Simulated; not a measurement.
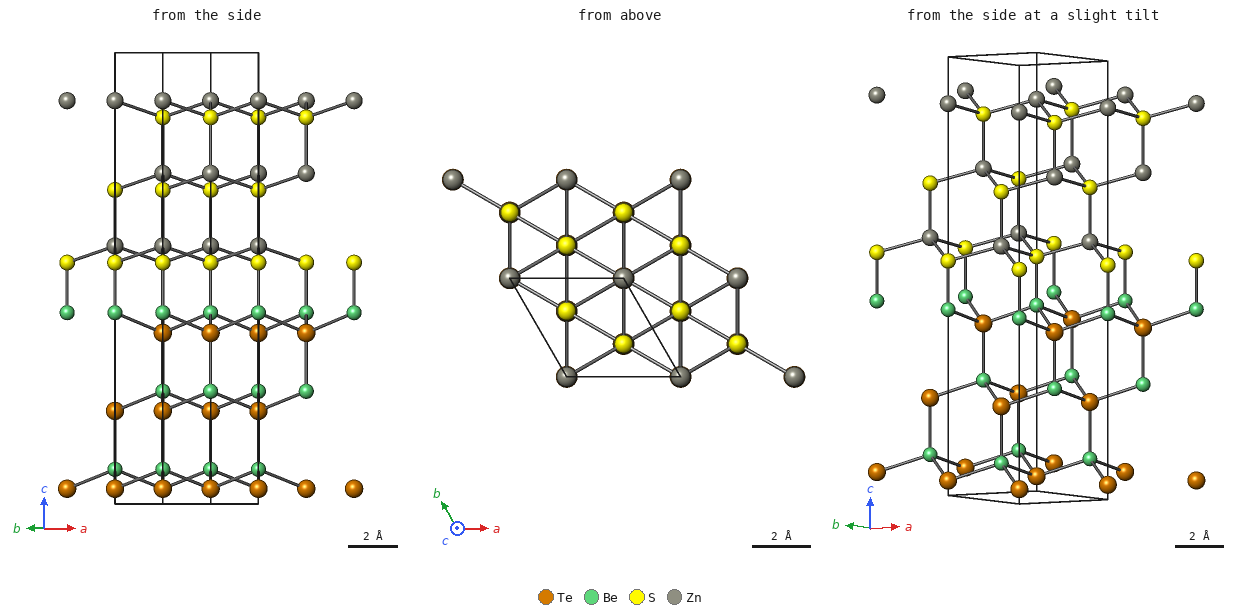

A ball-and-stick picture of a periodic stack of two materials, seen from the side, from above and from the side at a slight tilt; the box is the simulation cell in a reduced setting, and 2×2 cells are drawn in the plane (a layer on the cell's face shows at both ends).

What are the two materials, and along which planes are they stacked?

Answer. BeTe (1 1 1) (F-43m, 6 atoms) and ZnS (1 1 1) (F-43m, 6 atoms).

Give the in-plane cell and the period of the stack.

Answer. The in-plane vectors are 3.96 and 3.96 Å long, those of BeTe, to which ZnS is strained; the stack repeats after 18.7 Å.

The atoms and the stacking vector were relaxed with the program, DFT PBEsol, scalar-relativistic, plane waves, PAW, the in-plane cell held. The two parents, named as they started, are listed structures, not always the stable forms, and thin layers can change their stacking on relaxation.

Timing: the PBEsol cell relaxation behind this (12 atoms in its input) took 18 min of wall time on one thread (processor not recorded). The program was a development build.
